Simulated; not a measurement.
# Band structures of CuCl and CuI

CuCl and CuI in one structure type (F4̄3m), both from an LDA calculation by the program. They differ in one element alone, Cl and I, which stand in one column of the periodic table. Each panel has its zero at its own valence-band top.

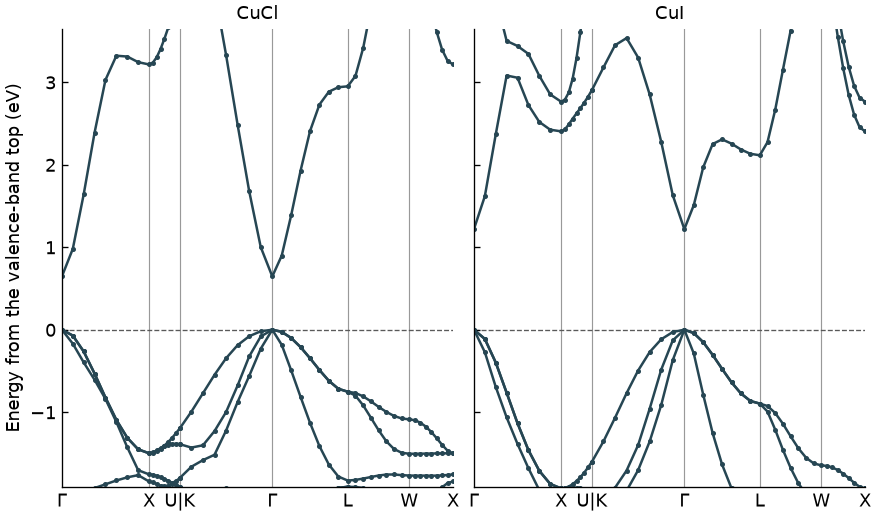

| compound | a (Å) | gap on the path (eV) | kind | valence top | conduction bottom |
| --- | --- | --- | --- | --- | --- |
| CuCl | 5.20 | 0.65 | direct | Γ | Γ |
| CuI | 5.86 | 1.22 | direct | Γ | Γ |

From CuCl to CuI the gap rises, from 0.65 to 1.22 eV. Both gaps are direct on this path. Spin–orbit coupling is left out, which matters most for the heaviest of them.

Measured cost of the runs behind these results (LDA, 2 atoms, k-mesh 8×8×8, cutoff 420 eV), on shared hosts:

| run | formula | dense mesh | hardware | wall time |
| --- | --- | --- | --- | --- |
| SCF, dense-mesh levels and bands, from a saved state | CuCl | 22×22×22 | 4 threads of Intel Xeon Platinum 8488C (Sapphire Rapids) | 3 s |
| cell relaxation | CuI | – | 2 threads of AMD EPYC 9R45 (Zen 5) | 1.2 s |
| SCF, dense-mesh levels and bands, from a saved state | CuI | 20×20×20 | 2 threads of AMD EPYC 9R45 (Zen 5) | 3.8 s |

Each time is that of one step. Some steps read the files of earlier runs, which need not all be listed here.
